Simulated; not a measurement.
**Single-point calculation, with input and output: Si₂N₄ (charge +1)**

Si₂N₄, charge +1, multiplicity 2, computed with UKS r2SCAN-D4/def2-TZVP.

The geometry comes from this level: r2SCAN-D4/def2-SVP.

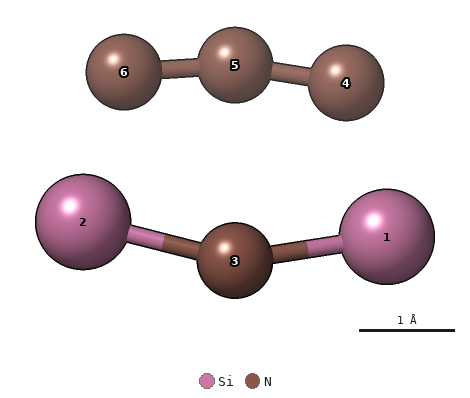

The structure (ball-and-stick view, seen at an oblique angle; atoms are numbered from 1 in the order of the input). Bond lengths as drawn: N–N 1.18 Å and N–Si 1.66 Å.

**The input**
```yaml
crystal:
  periodic: [false, false, false]
  atoms:
    - {symbol: Si, position_ang: [-1.844341, 0.270728, -0.201980]}
    - {symbol: Si, position_ang: [0.630308, -1.764400, -0.073950]}
    - {symbol: N, position_ang: [-0.866634, -1.066216, -0.196949]}
    - {symbol: N, position_ang: [-0.246096, 1.555330, 0.102892]}
    - {symbol: N, position_ang: [0.762473, 0.938083, 0.173292]}
    - {symbol: N, position_ang: [1.564291, 0.066475, 0.196704]}
basis:
  gaussian: {orbitals: def2-TZVP, initial_orbitals: start.molden}
total_charge: 1
magnetization: {spin_polarized: true, initial_magnetization: 1}
hamiltonian: {xc: r2scan, dispersion: d4}
scf: {omitted_lower_state_checks: [starts]}
output: {orbitals: {seedname: orbitals}}
```

Run on 4 threads of Arm Neoverse V1, 23 GiB of memory available, shared host.

Command:
```bash
dft run in.yaml --threads 4 --pin off --events-out ev --progress --plain --max-ram 3916MiB
```

**Log**
```
Functional definition: r2SCAN
  name "r2SCAN"
  cite "Furness, Kaplan, Ning, Perdew & Sun, J. Phys. Chem. Lett. 11, 8208 (2020) doi:10.1021/acs.jpclett.0c02405"
  cite "Furness, Kaplan, Ning, Perdew & Sun, J. Phys. Chem. Lett. 11, 9248 (2020) doi:10.1021/acs.jpclett.0c03077"
  parent r2scan
  parameter k0 = 0.174
  parameter k1 = 0.065
  parameter a1 = 4.9479
  exchange = r2scan_x(k0 = k0, k1 = k1, a1 = a1)
  correlation = r2scan_c
these checks for a lower state are left out or cut short: starts
1124 factors; their error is unknown
mean field evaluation 1: about -21702.6434 eV, gradient 5.2e0 eV
mean field evaluation 2: about -21702.6984 eV, gradient 9.2e-2 eV
mean field evaluation 4: about -21702.6906 eV, gradient 1.6e-3 eV
mean field -21702.69058363 eV, -797.5591683364 hartree, gradient 6.4e-5 eV, S^2 0.765171; 0 other end points of the search recorded, 0 dependent functions left out
reference -21702.69059711 eV, -797.5591688316 hartree; 28, 27 occupied and 170, 171 virtual orbitals, 1124 factors
Total energy: -21702.74468674 eV, -797.5611565891 hartree
Checks for a lower state left out: starts
```

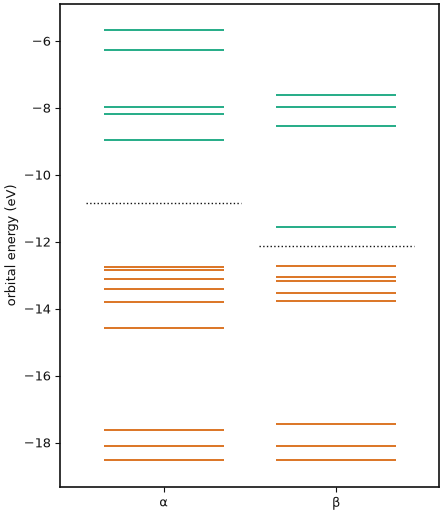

Orbital energies near the frontier for α and β spins; the dotted line parts filled from empty levels, and levels within 0.02 eV of each other stand side by side. α: highest filled −12.75 eV, lowest empty −8.96 eV, 3.79 eV apart; β: highest filled −12.71 eV, lowest empty −11.56 eV, 1.15 eV apart.

**Summary**

- outcome: converged
- total energy: −21702.7447 eV
- mean-field energy: −21702.6906 eV
- dispersion energy: −0.0541 eV
- ⟨S²⟩: 0.765
- SCF solution under orbital rotations: stable
- HOMO (either spin): −12.71 eV
- LUMO (either spin): −11.56 eV
- wall time: 9 s (CPU time 33 s)
- peak memory: 0.34 GiB
